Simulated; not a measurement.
# BP (F-43m): zone-centre modes under pressure, part 3 of 3

Wanted: Grüneisen parameters and pressure coefficients of the modes of BP (F-43m).

DFT PBE, scalar-relativistic, plane waves, PAW; PAW set soft_1.

So far, highest optical mode at the zone centre (no LO-TO term) (cm⁻¹): step 4 (modes at rest) 800; step 6 (volume ratio 1.06) 754.

## Step 8: Zone-centre modes of the member: 0.9 times the volume at rest

The zone-centre modes follow for 0.9 times the volume at rest, with the response to a field.

input.yaml reads:

```yaml
crystal:
  lattice:
    - [0.0, 2.1956246733, 2.1956246733]
    - [2.1956246733, 0.0, 2.1956246733]
    - [2.1956246733, 2.1956246733, 0.0]
  atoms:
    - { symbol: B, position: [0.0, 0.0, 0.0] }
    - { symbol: P, position: [0.75, 0.75, 0.75] }
kpoints:
  mp_grid: { grid: [12, 12, 12] }
hamiltonian:
  xc: pbe
  pseudopotentials: { kind: paw, paw: { folder: soft_1 } }
scf:
  occupations: { method: fixed }
output:
  eigenvalues: true
phonons:
  method: dfpt
  dielectric: true
  rigid_motions: translations
```

On the command line:

```sh
> dft run input.yaml --threads 4 --pin off --max-ram 10240MiB --backend cpu --events-out ev --progress --plain --runs-dir out
```

Numbers of over 12 decimals in the logs are rounded to 6 here.

The program printed:

```text
[...]
Crystal: 2 atoms, lattice volume = 21.169 Å³
Basis set: ecut = 420 eV, 411 PW (Γ), exchange–correlation on 48×48×48 points (8 copies of the dense FFT grid, shifted against one another)
Bands: 8, of which v1, the nominal top of the filled ones, is band 4 counted from 1 (3 counted from 0)
Symmetry: 24 space group operations
k-points: 280 of 1728 (irreducible under 4 space group operations, time reversal used)
[...]
optical modes at Γ + LO–TO along q̂ = [1.0000, 0.0000, 0.0000]:
      ω (cm⁻¹)  modes    IR ((D/Å)²/amu)
[...]
optical modes at Γ + LO–TO along q̂ = [0.0000, 1.0000, 0.0000]:
      ω (cm⁻¹)  modes    IR ((D/Å)²/amu)
        887.67      2             4.0780
        900.25      1             2.0390
  optical modes at Γ + LO–TO along q̂ = [0.0000, 0.0000, 1.0000]:
      ω (cm⁻¹)  modes    IR ((D/Å)²/amu)
        887.67      2             4.0780
        900.25      1             2.0390
[key lines of the parts left out:]
SCF converged after 8 iterations
Free energy (F): -912.307577 eV
Fermi energy:    10.634924 eV
```

It took 8.4 s on 4 threads of AMD EPYC 7B13 (Zen 3), shared host; peak memory 0.58 GiB; 30 s of CPU time.

This step gave:

```yaml
sum_rule_residual_before_enforcement: 1.64e-5 eV/Å²
miss_of_the_charge_sum_rule: 1.39e-4 e
estimated_error_of_the_dielectric_tensor: 0.02596
estimated_error_of_the_born_charges: 0.005423 e
highest_optical_mode_at_the_zone_centre_no_lo_to_term: 887.7 cm⁻¹
lowest_optical_zone_centre_mode: 887.7 cm⁻¹
mean_high_frequency_dielectric_constant: 9.14
largest_born_charge_third_of_the_trace: -0.8416 e
mean_static_dielectric_constant: 9.401
top_of_the_zone_centre_spectrum_with_the_field: 900.2 cm⁻¹
```

Without the LO-TO term. Patterns of degenerate modes are one choice out of their space. The modes at Γ (shares of kinetic energy by element, %):

| mode | frequency (cm⁻¹) | symmetry | B % | P % |
| --- | --- | --- | --- | --- |
| 1 | 0.0 | acoustic | 26 | 74 |
| 2 | 0.0 | acoustic | 26 | 74 |
| 3 | 0.0 | acoustic | 26 | 74 |
| 4 | 887.7 | T2 | 74 | 26 |
| 5 | 887.7 | T2 | 74 | 26 |
| 6 | 887.7 | T2 | 74 | 26 |

Transverse modes. Lines of the infrared spectrum (strongest = 100):

| position (cm⁻¹) | label | relative intensity |
| --- | --- | --- |
| 888 | T2 | 100 |

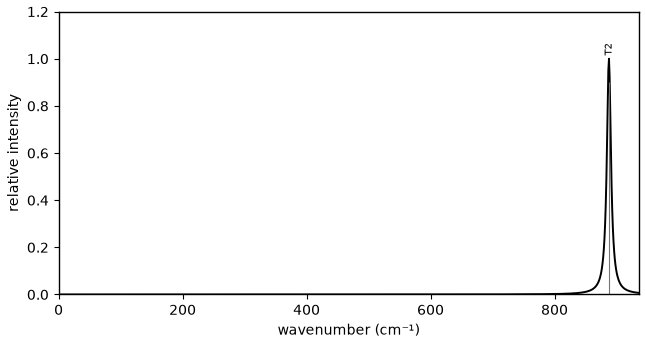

The infrared spectrum, broadened with Lorentzians of width 8 cm⁻¹; bars mark the lines.

The optical mode without the LO-TO term lies at 887.7 cm⁻¹.

Between step 4 and this run (volume ratio 0.9) the value for the highest optical mode at the zone centre (no LO-TO term) moves from 800 cm⁻¹ to 888 cm⁻¹ (+11 %).

## Step 9: The series together

The members are set side by side, also those not shown above.

Each row is one cell with its response, relaxed at fixed volume as far as symmetry leaves anything free; energies are extrapolated to zero smearing, and E0 is that at rest; shape and atoms are relaxed in each cell where symmetry leaves them free. State of the crystal along the series:

| volume ratio | V (Å³/atom) | pressure (GPa) | E - E0 (meV/atom) | gap on mesh (eV) | ε∞ | ε0 | largest Born charge in size, a third of the trace (e) | top mode with the field, highest of q along x, y and z (cm⁻¹) |
| --- | --- | --- | --- | --- | --- | --- | --- | --- |
| 0.9 | 10.59 | 20.84 | 70.37 | 1.091 | 9.14 | 9.401 | 0.8416 | 900.2 |
| 0.92 | 10.82 | 15.83 | 43.52 | 1.125 | 9.138 | 9.36 | 0.768 | 879.2 |
| 0.94 | 11.05 | 11.28 | 23.67 | 1.157 | 9.139 | 9.325 | 0.6964 | 859.1 |
| 0.96 | 11.29 | 7.157 | 10.18 | 1.189 | 9.142 | 9.296 | 0.6269 | 839.9 |
| 0.98 | 11.53 | 3.41 | 2.474 | 1.22 | 9.148 | 9.274 | 0.5591 | 821.5 |
| 0.99 | 11.64 | 1.668 | 0.6166 | 1.234 | 9.153 | 9.264 | 0.526 | 812.6 |
| 1 | 11.76 | 0.007952 | 0 | 1.249 | 9.157 | 9.257 | 0.4932 | 803.9 |
| 1.02 | 12 | -3.082 | 2.294 | 1.277 | 9.17 | 9.246 | 0.4292 | 787 |
| 1.04 | 12.23 | -5.888 | 8.913 | 1.304 | 9.185 | 9.242 | 0.3667 | 770.9 |
| 1.06 | 12.47 | -8.435 | 19.46 | 1.33 | 9.204 | 9.245 | 0.306 | 755.4 |

Without the LO-TO term; each mode is tracked from rest by its pattern, and modes that stay within 0.3 cm⁻¹ of each other stand once; shape and atoms are relaxed in each cell where symmetry leaves them free. Optical modes along the series:

| V (Å³/atom) | mode 4 T2 (cm⁻¹) |
| --- | --- |
| 10.59 | 887.7 |
| 10.82 | 868.7 |
| 11.05 | 850.5 |
| 11.29 | 832.9 |
| 11.53 | 816 |
| 11.64 | 807.7 |
| 11.76 | 799.6 |
| 12 | 783.8 |
| 12.23 | 768.5 |
| 12.47 | 753.7 |

From cubic fits (parabolas where under five rows exist) of ln ω and P against ln V through the rows within about 4 % of rest: γ = −d ln ω / d ln V and dω/dP = γ ω / B. Slopes at rest:

| mode | fitted frequency at rest (cm⁻¹) | Grüneisen parameter γ | dω/dP (cm⁻¹/GPa) |
| --- | --- | --- | --- |
| mode 4 T2 | 799.6 | 1 | 4.96 |
| longitudinal mode | 803.9 | 1.07 | 5.32 |

## Step 10: Results

```json
{
 "members": "10",
 "highest optical mode at the zone centre (no LO-TO term), at rest": "799.6 cm⁻¹",
 "bulk modulus at rest": "162 GPa",
 "mode 4 T2, γ": "1.00",
 "longitudinal mode, γ": "1.07"
}
```

In words: The series spans -8.4 to 20.8 GPa, and the slope at rest gives a bulk modulus of 162 GPa. The transverse optical mode has γ = 1.00 and moves by 5.0 cm⁻¹ for each GPa, the longitudinal one has γ = 1.07 and moves by 5.3. ε∞ is 9.16 at rest, with d ln ε∞ / d ln V = 0.06. One k mesh and one cutoff serve the ground states and modes of all volumes; the field response picks its own mesh. These are harmonic frequencies at zero temperature: anharmonic shifts, linewidths and thermal expansion are left out. Only the zone centre was solved, so an instability at another wavevector cannot show here.

[Logs are printed without paths, hosts, clocks, repeated set-up lines and the standing remarks that a program may print on its own settings, such as how far it seeks lower states.]

[Hosts, paths, dates, database ids (printed as entryN), source tags and the programs' standing remarks are cut or masked in the printed files.]
